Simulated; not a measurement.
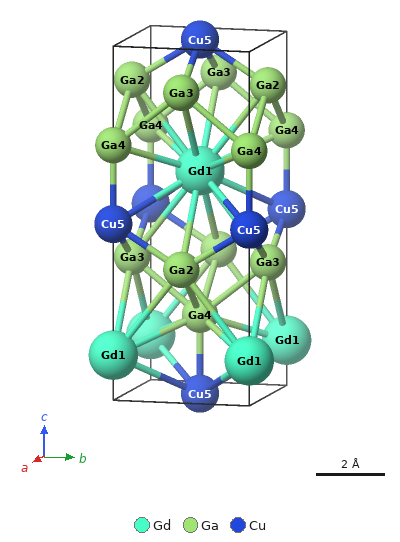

**Figure 1.** The structure (ball-and-stick view of the cell 2 times as large as that of the calculation, set on its symmetry axes, seen slightly off an axis; atoms are numbered from 1 in the order of the input). An atom can appear more than once, as a periodic image.

# Single-point calculation, with input and output: GdGa3Cu

- system: GdGa3Cu (I4mm, 5 atoms in the cell)
- method: DFT, PBE, plane waves, PAW, spin-polarised

The structure derives from an entry of the Crystallography Open Database. Figures and captions count atoms from 1; the log counts them from 0 in places.

**Input**
```yaml
crystal:
  lattice:
    - [-2.0835094216, 2.0835094216, 5.2942049377]
    - [2.0835094216, -2.0835094216, 5.2942049377]
    - [2.0835094216, 2.0835094216, -5.2942049377]
  atoms:
    - { symbol: Gd, position: [0.1274884265, 0.1274884265, 0.0], spin: 7.67 }
    - { symbol: Ga, position: [0.8764066375, 0.3764066375, 0.5] }
    - { symbol: Ga, position: [0.3764066375, 0.8764066375, 0.5] }
    - { symbol: Ga, position: [0.7205668171, 0.7205668171, 0.0] }
    - { symbol: Cu, position: [0.4977614813, 0.4977614813, 0.0] }
basis:
  ecutwfc: 420
kpoints:
  mp_grid: { grid: [10, 10, 10] }
hamiltonian:
  xc: pbe
scf:
  occupations: { method: tetrahedron_uncorrected }
  lower_state_search: "off"
output:
  forces: true
  eigenvalues: true
  stress: true
magnetization:
  spin_polarized: true
```

Run on 8 threads of Arm Neoverse N1, 24 GiB of memory available, shared host.

Launch command:
```bash
dft run input.yaml --threads 8 --pin off --max-ram 14336MiB --backend cpu --events-out ev --progress --plain --runs-dir out
```

**The program's output**
```
basis.fft_grid_basis auto: the FFT boxes are laid along the combinations [[1, 0, 1], [0, 1, 1], [0, 0, 1]] of the cell's own vectors, 4.167, 4.167 and 6.059 Å long. The dense box has 30×30×45 points. Along the cell's own vectors, as sized, it would have 45×45×45, 2.25 times as many. Of the 8 symmetry operations that the crystal satisfies within crystal.symmetry.tolerance (time reversal apart; of a slab, those that keep its plane) the dense box along the cell's own vectors carries 8, and the one as laid loses 6 of those. basis.fft_grid_basis: typed keeps the cell's own vectors: state it where this run's energies or levels are differenced outside the engine with another run's, or held beside a run that keeps those vectors.
Engine: dft, aarch64-unknown-linux-gnu
Pseudopotentials: kind: paw
Pseudopotential: Gd, paw, valence charge 18, recommended cutoff 420 eV (normal), Gd.paw
Pseudopotential: Ga, paw, valence charge 13, recommended cutoff 420 eV (normal), Ga.paw
Pseudopotential: Cu, paw, valence charge 19, recommended cutoff 420 eV (normal), Cu.paw
Functional definition: PBE
  parameter kappa = 0.804
  parameter beta = 0.06672455060314922
  exchange = pbe_x(kappa = kappa, mu = beta*pi^2/3)
  correlation = pbe_c(beta = beta)
Crystal: 5 atoms, lattice volume = 91.929 Å³
Basis set: ecut = 420 eV, 1765 PW (Γ), FFT grids on a1+a3, a2+a3, a3, exchange–correlation on 60×60×90 points (8 copies of the dense FFT grid, shifted against one another)
Bands: 51, of which v1, the nominal top of the filled ones, is band 38 counted from 1 (37 counted from 0)
Symmetry: 8 space group operations
Space group: I4mm (ITA 107), of the structure as read, at distance tolerance 4.5e-5 Å
Magnetic group: BNS 107.227 (UNI 887), of the structure as read, at distance tolerance 4.5e-5 Å
k-points: 102 of 1000 (time reversal used)
Non-local potential: Gd, projectors of the file, l = 0: 3, l = 1: 2, l = 2: 2, l = 3: 3
Non-local potential: Ga, projectors of the file, l = 0: 2, l = 1: 2, l = 2: 3, l = 3: 1
Non-local potential: Cu, projectors of the file, l = 0: 3, l = 1: 2, l = 2: 3, l = 3: 1
PAW form: soft (Blöchl's): semilocal exchange-correlation on the pseudo side does not see the compensation charge
PAW one-centre angular grid: Gd, 590 points (default); XC on 64 Gauss nodes
PAW one-centre angular grid: Ga, 590 points (default); XC on 64 Gauss nodes
PAW one-centre angular grid: Cu, 590 points (default); XC on 64 Gauss nodes
Initial density: superposition of atomic densities (chi_scale 0.1, normalization cell, long waves kept (reshape's long-wave potential 0.00 eV rms))
Starting moments: Σ|m| = 7.67 μB on 1 of 5 sites
Initial wavefunctions: pseudopotential atomic-orbital guess
Functional: x = pbe(κ = 0.804, μ = 0.2195149727645171), c = pbe(β = 0.06672455060314922)
SCF iter   1: F=—  HF=-27323.201043 eV  |F-HF|=—  |Δ(HF+E_count)|=         —  Δρ=6.39e-1 (↑4.33e-1 ↓6.39e-1)  dr2=1.05e3  dr2_m=2.98e1  M=0.929 μB ∫|m|=1.156 μB  β_m=0.02  ethr=3.10e-3  ⟨swp⟩=5.2  Hψ=34230  notcnv=0
Mixer restart at iter 1: flushing history
preconditioner: auto → Kerker (q_TF=auto, 2.643 Å⁻¹)  [metal: no gap  n_scr=32 (ndim 8)  ℏωp=31.5 eV  f_vac=0.000]
spin=Collinear: Kerker preconditioning applied to the charge; magnetization (m = ρ↑ − ρ↓) channel mixes plain (no charge-response kernel on spin).
SCF iter   2: F=—  HF=-27309.317993 eV  |F-HF|=—  |Δ(HF+E_count)|=    1.39e1  Δρ=1.76e-1 (↑1.61e-1 ↓1.76e-1)  dr2=3.24e1  dr2_m=1.53e1  M=7.144 μB ∫|m|=7.511 μB  β_m=0.30  ethr=3.10e-3  ⟨swp⟩=3.5  Hψ=20114  notcnv=0  defer=1222
Mixer restart at iter 2: flushing history
SCF iter   3: F=—  HF=-27307.568912 eV  |F-HF|=—  |Δ(HF+E_count)|=    1.75e0  Δρ=1.26e-1 (↑9.79e-2 ↓1.26e-1)  dr2=7.43e0  dr2_m=8.94e0  M=7.173 μB ∫|m|=7.486 μB  β_m=0.27  ethr=3.10e-3  ⟨swp⟩=2.2  Hψ=20697  notcnv=0  defer=1088
Mixer restart at iter 3: flushing history
SCF iter   4: F=—  HF=-27306.953130 eV  |F-HF|=—  |Δ(HF+E_count)|=   6.16e-1  Δρ=9.26e-2 (↑7.15e-2 ↓9.26e-2)  dr2=4.44e0  dr2_m=4.86e0  M=7.097 μB ∫|m|=7.369 μB  β_m=0.54  ethr=3.10e-3  ⟨swp⟩=2.0  Hψ=15678  notcnv=0  defer=1090
Mixer restart at iter 4: flushing history
SCF iter   5: F=—  HF=-27306.205023 eV  |F-HF|=—  |Δ(HF+E_count)|=   7.48e-1  Δρ=4.77e-2 (↑3.57e-2 ↓4.77e-2)  dr2=2.27e0  dr2_m=1.14e0  M=6.988 μB ∫|m|=7.217 μB  β_m=1.00  ethr=3.10e-3  ⟨swp⟩=2.0  Hψ=16394  notcnv=0  defer=1087
SCF iter   6: F=—  HF=-27306.292252 eV  |F-HF|=—  |Δ(HF+E_count)|=   8.72e-2  Δρ=2.13e-2 (↑1.32e-2 ↓2.13e-2)  dr2=9.52e-1  dr2_m=5.59e-2  M=7.000 μB ∫|m|=7.219 μB  β_m=1.00  ethr=2.99e-3  ⟨swp⟩=2.2  Hψ=14631  notcnv=0  defer=1086
SCF iter   7: F=—  HF=-27307.359466 eV  |F-HF|=—  |Δ(HF+E_count)|=    1.07e0  Δρ=6.01e-3 (↑5.35e-3 ↓6.01e-3)  dr2=1.12e-1  dr2_m=3.53e-4  M=6.975 μB ∫|m|=7.165 μB  β_m=0.30  ethr=1.25e-3  ⟨swp⟩=2.5  Hψ=16516  notcnv=0  defer=1089
SCF iter   8: F=—  HF=-27308.251827 eV  |F-HF|=—  |Δ(HF+E_count)|=   8.92e-1  Δρ=9.37e-3 (↑9.37e-3 ↓9.12e-3)  dr2=2.37e-1  dr2_m=4.83e-3  M=6.977 μB ∫|m|=7.161 μB  β_m=1.00  ethr=1.47e-4  ⟨swp⟩=2.4  Hψ=20566  notcnv=0  defer=1074
SCF iter   9: F=—  HF=-27308.519690 eV  |F-HF|=—  |Δ(HF+E_count)|=   2.68e-1  Δρ=3.60e-3 (↑3.60e-3 ↓3.60e-3)  dr2=3.30e-2  dr2_m=3.45e-4  M=6.966 μB ∫|m|=7.139 μB  β_m=1.00  ethr=1.47e-4  ⟨swp⟩=2.8  Hψ=19070  notcnv=0  defer=1071
SCF iter  10: F=—  HF=-27308.738540 eV  |F-HF|=—  |Δ(HF+E_count)|=   2.19e-1  Δρ=3.48e-3 (↑2.73e-3 ↓3.48e-3)  dr2=5.73e-3  dr2_m=7.46e-3  M=6.998 μB ∫|m|=7.177 μB  β_m=1.00  ethr=4.34e-5  ⟨swp⟩=2.6  Hψ=21092  notcnv=0  defer=1070
SCF iter  11: F=—  HF=-27308.807060 eV  |F-HF|=—  |Δ(HF+E_count)|=   6.85e-2  Δρ=4.92e-3 (↑4.21e-3 ↓4.92e-3)  dr2=5.32e-2  dr2_m=8.86e-4  M=6.984 μB ∫|m|=7.161 μB  β_m=0.30  ethr=7.53e-6  ⟨swp⟩=3.3  Hψ=19617  notcnv=0  defer=1070
SCF iter  12: F=—  HF=-27308.855764 eV  |F-HF|=—  |Δ(HF+E_count)|=   4.87e-2  Δρ=1.14e-3 (↑1.14e-3 ↓1.04e-3)  dr2=2.02e-3  dr2_m=3.56e-4  M=6.997 μB ∫|m|=7.176 μB  β_m=1.00  ethr=7.53e-6  ⟨swp⟩=3.0  Hψ=20384  notcnv=0  defer=1066
SCF iter  13: F=—  HF=-27308.879167 eV  |F-HF|=—  |Δ(HF+E_count)|=   2.34e-2  Δρ=6.25e-4 (↑5.72e-4 ↓6.25e-4)  dr2=8.13e-4  dr2_m=9.18e-5  M=7.002 μB ∫|m|=7.182 μB  β_m=1.00  ethr=2.65e-6  ⟨swp⟩=2.5  Hψ=19687  notcnv=0  defer=1065
SCF iter  14: F=—  HF=-27308.890708 eV  |F-HF|=—  |Δ(HF+E_count)|=   1.15e-2  Δρ=1.01e-3 (↑9.10e-4 ↓1.01e-3)  dr2=2.29e-3  dr2_m=2.41e-5  M=7.006 μB ∫|m|=7.187 μB  β_m=1.00  ethr=1.07e-6  ⟨swp⟩=2.9  Hψ=18900  notcnv=0  defer=1065
SCF iter  15: F=—  HF=-27308.896922 eV  |F-HF|=—  |Δ(HF+E_count)|=   6.21e-3  Δρ=2.09e-4 (↑2.09e-4 ↓1.26e-4)  dr2=7.67e-5  dr2_m=3.52e-6  M=7.006 μB ∫|m|=7.187 μB  β_m=0.30  ethr=1.07e-6  ⟨swp⟩=2.6  Hψ=18959  notcnv=0  defer=1061
Mixer restart at iter 15: flushing history
spin-set hold released at iteration 15 (site moments' squared step at or under half its running peak, from the soft ceiling on): the magnetisation degrees of freedom join the quasi-Newton model from the next iteration; the mixer history was flushed
SCF iter  16: F=—  HF=-27308.900386 eV  |F-HF|=—  |Δ(HF+E_count)|=   3.46e-3  Δρ=1.29e-4 (↑1.29e-4 ↓8.18e-5)  dr2=3.28e-5  dr2_m=2.16e-6  M=7.006 μB ∫|m|=7.188 μB  β_m=0.65  ethr=1.01e-7  ⟨swp⟩=2.5  Hψ=18773  notcnv=0  defer=1061
SCF iter  17: F=—  HF=-27308.904009 eV  |F-HF|=—  |Δ(HF+E_count)|=   3.62e-3  Δρ=5.30e-4 (↑3.34e-4 ↓5.30e-4)  dr2=5.72e-4  dr2_m=2.03e-5  M=7.011 μB ∫|m|=7.193 μB  β_m=0.51  ethr=4.32e-8  ⟨swp⟩=3.5  Hψ=21475  notcnv=0  defer=1061
SCF iter  18: F=—  HF=-27308.903920 eV  |F-HF|=—  |Δ(HF+E_count)|=   8.86e-5  Δρ=9.10e-5 (↑5.57e-5 ↓9.10e-5)  dr2=1.92e-5  dr2_m=7.18e-7  M=7.008 μB ∫|m|=7.190 μB  β_m=0.72  ethr=4.32e-8  ⟨swp⟩=3.4  Hψ=20774  notcnv=0  defer=1061
SCF iter  19: F=—  HF=-27308.903915 eV  |F-HF|=—  |Δ(HF+E_count)|=   4.88e-6  Δρ=4.83e-5 (↑4.83e-5 ↓4.49e-5)  dr2=5.44e-6  dr2_m=2.21e-7  M=7.008 μB ∫|m|=7.190 μB  β_m=0.73  ethr=2.52e-8  ⟨swp⟩=2.8  Hψ=16558  notcnv=0  defer=1061
SCF iter  20: F=—  HF=-27308.903916 eV  |F-HF|=—  |Δ(HF+E_count)|=   9.98e-7  Δρ=6.07e-5 (↑5.27e-5 ↓6.07e-5)  dr2=9.27e-6  dr2_m=5.47e-8  M=7.008 μB ∫|m|=7.190 μB  β_m=0.73  ethr=7.16e-9  ⟨swp⟩=3.1  Hψ=20165  notcnv=0  defer=1061
SCF iter  21: F=—  HF=-27308.903914 eV  |F-HF|=—  |Δ(HF+E_count)|=   1.94e-6  Δρ=2.57e-5 (↑8.64e-6 ↓2.57e-5)  dr2=5.59e-7  dr2_m=1.50e-7  M=7.008 μB ∫|m|=7.190 μB  β_m=0.87  ethr=7.16e-9  ⟨swp⟩=2.6  Hψ=18745  notcnv=0  defer=1061
SCF iter  22: F=-27308.903914 eV  HF=-27308.903914 eV  |F-HF|=4.71e-8  |Δ(HF+E_count)|=   1.08e-7  Δρ=5.17e-6 (↑2.34e-6 ↓5.17e-6)  dr2=4.31e-8  dr2_m=3.68e-9  M=7.008 μB ∫|m|=7.190 μB  ethr=1.32e-10  ⟨swp⟩=7.9  Hψ=51587  notcnv=0
SCF 1 converged in 22 iterations: F = -27308.903914 eV  dr2 = 4.31e-8
  greatest PAW one-centre occupation: 1.000 electrons in one spin orbital (limit 2), on the Cu atom at site 4 (counted from 0), in its partial waves of l = 0
```

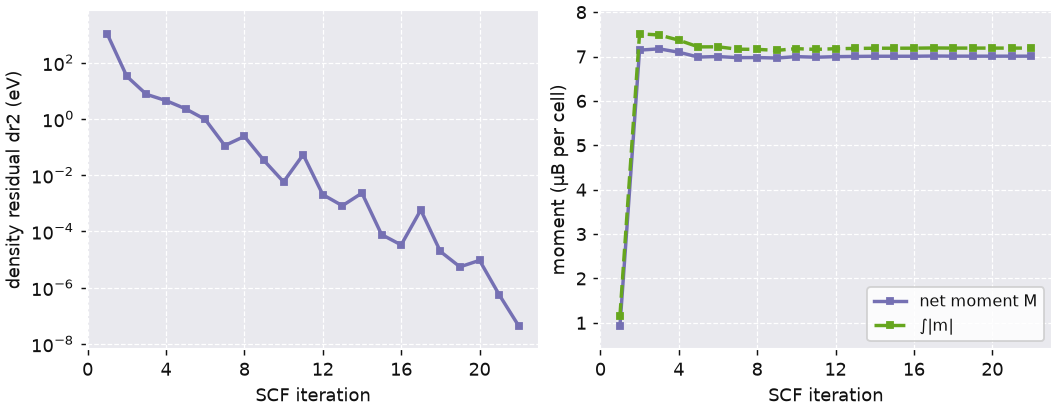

**Figure 2.** Convergence of the self-consistent field: density residual dr2 and magnetic moment against the SCF iteration. The residual falls unevenly and jumps up by a factor of two or more 4 times on the way down. The net moment goes from 0.9 to 7.0 μB per cell.

```
SCF converged after 22 iterations
Magnetization: 7.0079 μB (41.5040 up, 34.4960 down)
Absolute magnetization: 7.1855 μB (∫|ρ↑−ρ↓|, with the PAW one-centre terms)
Spin contamination: 0.0869 ħ² per cell (⟨S²⟩ above its minimum at these occupations)
Per-site moments (μB) at R_I (Å): [(6.957179458308915, 1.2816300027929677), (-0.012985786203304265, 1.009750830428293), (-0.012985786203303675, 1.009750830428293), (-0.011933075692391614, 0.9731511148740701), (-0.0010401110150768031, 0.9731511148740701)]
Free energy (F): -27308.903914 eV
Harris-Foulkes:  -27308.903914 eV  (|F-HF|=4.71e-8)
Internal energy: -27308.903892 eV  (E = F + TS)
E sigma→0 (E₀):  -27308.903914 eV
Entropy (-TS):   -0.000022 eV (-0.004 meV/atom)
Fermi energy:    12.733495 eV
--- Per-component energies (eV) ---
  E_band       = -459.418575
  E_kinetic    = 1049.115852
  E_local      = -12194.061633  (includes V_loc(G=0)·N_el)
  E_nonlocal   = 1947.010636
  E_hartree    = 5530.075532
  E_xc         = -532.160057
  E_vxc        = -545.206194  (∫ρ·V_xc dr)
  E_paw        = -14071.757135  (= ΣΔE_a)
  E_vpaw       = -1776.425270  (= ΣTr[D̂ρ^β])
  E_aug_tail   = -0.000032  (compensation charges beyond the density's cutoff)
  E_ewald      = -9037.127056
  E_smearing   = -0.000022  (= −TS)
  E_closure    = -0.000000  (closes the sum)
  Σ components = -27308.903914   (vs F -27308.903914, Δ=0.00e0)
--- Forces (eV/Å), atoms counted from 1 ---
  atom   1  Gd    -0.00000000     0.00000000     0.02070598
  atom   2  Ga     0.00000000    -0.00000000    -0.01082067
  atom   3  Ga    -0.00000000     0.00000000    -0.01082067
  atom   4  Ga    -0.00000000     0.00000000    -0.00694513
  atom   5  Cu     0.00000000    -0.00000000     0.00784018
  max |Σ_I F_I| component: 4.03e-5 eV/Å
--- Stress (GPa, compression-positive) ---
       -0.009158      -0.000000      -0.000000
       -0.000000      -0.009158      -0.000000
       -0.000000      -0.000000       0.200297
  P = ⅓ Tr σ = 0.0607 GPa (0.607 kbar)
--- Band table (eV; the first three rows and the last of 204) ---
  k-point 0 ↑: bands = ["-100.5135", "-57.8933", "-57.8651", "-57.8651", "-32.3958", "-9.8883", "-9.7752", "-9.7752", "-2.2393", "-2.2214", "-2.1689", "-2.1689", "-2.1054", "-2.0383", "-1.9717", "-1.9717", "-1.9396", "-1.8936", "-1.8645", "-1.8258", "-1.7979", "-1.7875", "-1.7875", "2.2433", "7.3108", "8.0765", "8.1729", "8.1729", "8.1804", "8.1960", "8.1960", "8.1989", "8.5805", "8.9202", "8.9202", "8.9204", "9.4049", "9.7471", "11.2140", "11.2140", "11.3936", "12.8546", "14.7220", "14.7220", "15.1368", "15.4991", "16.3126", "16.9267", "16.9267", "18.1051", "19.5160"]
  k-point 1 ↑: bands = ["-100.5135", "-57.8933", "-57.8651", "-57.8651", "-32.3952", "-9.8861", "-9.7857", "-9.7837", "-2.2276", "-2.2099", "-2.1630", "-2.1598", "-2.0931", "-2.0392", "-1.9860", "-1.9719", "-1.9425", "-1.8880", "-1.8686", "-1.8534", "-1.8038", "-1.7965", "-1.7775", "2.4265", "7.3639", "7.9714", "8.1593", "8.1790", "8.1817", "8.1942", "8.1990", "8.2198", "8.4124", "8.7119", "8.9305", "9.1719", "9.3893", "9.6559", "10.3645", "11.2697", "12.1146", "13.2238", "13.3080", "15.1597", "15.1770", "16.0022", "16.2822", "16.9156", "17.4693", "18.4254", "19.1169"]
  k-point 2 ↑: bands = ["-100.5135", "-57.8933", "-57.8652", "-57.8651", "-32.3937", "-9.8805", "-9.8113", "-9.8057", "-2.2124", "-2.1699", "-2.1494", "-2.1354", "-2.0567", "-2.0477", "-2.0188", "-1.9766", "-1.9468", "-1.9114", "-1.8862", "-1.8736", "-1.8167", "-1.8087", "-1.7676", "2.9637", "7.4268", "7.4734", "8.1352", "8.1772", "8.1885", "8.1942", "8.1956", "8.2578", "8.2654", "8.5432", "9.0076", "9.3019", "9.4812", "9.5292", "9.9496", "11.2325", "11.6963", "11.8769", "14.8162", "15.2176", "15.4029", "15.9571", "16.4050", "16.9115", "17.0816", "18.7173", "19.0450"]
  k-point 101 ↓: bands = ["-100.5050", "-57.8892", "-57.8554", "-57.8554", "-29.3284", "-7.6834", "-7.5253", "-7.5253", "-2.2419", "-2.2387", "-2.1783", "-2.1783", "-2.1020", "-2.0486", "-1.9752", "-1.9752", "-1.9455", "-1.8974", "-1.8638", "-1.8291", "-1.7969", "-1.7917", "-1.7917", "2.9419", "5.3702", "8.3445", "8.9221", "9.0410", "9.0410", "9.3915", "11.1844", "11.1844", "11.3215", "13.0213", "13.2351", "13.2452", "13.3006", "13.3006", "13.3783", "13.5180", "13.5180", "14.1136", "14.5995", "14.5995", "14.9856", "16.4060", "16.7845", "16.8760", "18.0577", "18.0577", "18.5283"]
```

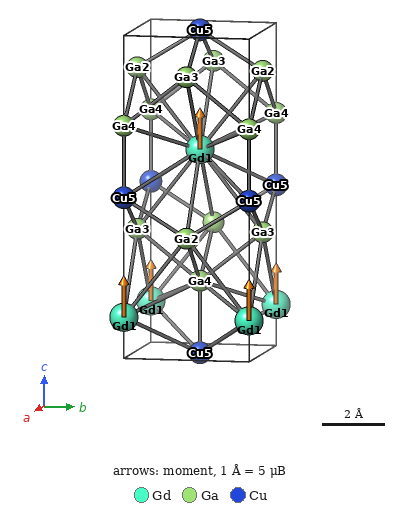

**Figure 3.** Magnetic moments of the sites as orange arrows (ball-and-stick view of the cell 2 times as large as that of the calculation, set on its symmetry axes, seen slightly off an axis; atoms are numbered from 1 in the order of the input); small moments hardly show. The run is collinear, so the axis drawn is arbitrary. Site moments: Gd1 (6.96 μB). They are counted near the atoms and needn't add up to the moment of the cell.

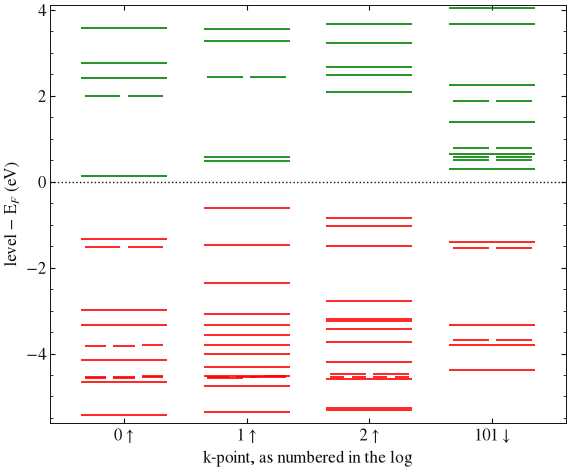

**Figure 4.** Kohn–Sham levels near the Fermi level (dotted) at the few k-points that the log prints; levels within 0.02 eV of each other stand side by side. The system is metallic on the full mesh.

**Key numbers**

- outcome: converged
- space group (tolerance 0.01 Å): I4mm (107)
- electrons treated: 76
- free energy: −27308.9039 eV
- Fermi energy: 12.733 eV
- gap on the k-point mesh: none (metallic)
- net moment of the cell: 7.01 μB
- integrated absolute moment: 7.19 μB
- pressure: 0.06 GPa
- largest force (length of the vector): 0.021 eV/Å
- wall time: 54 s (CPU time 6.7 min)
- peak memory: 0.98 GiB

Settings chosen away from the usual ones: scf.occupations.width removed; scf.occupations.method set to tetrahedron_uncorrected (from gaussian).
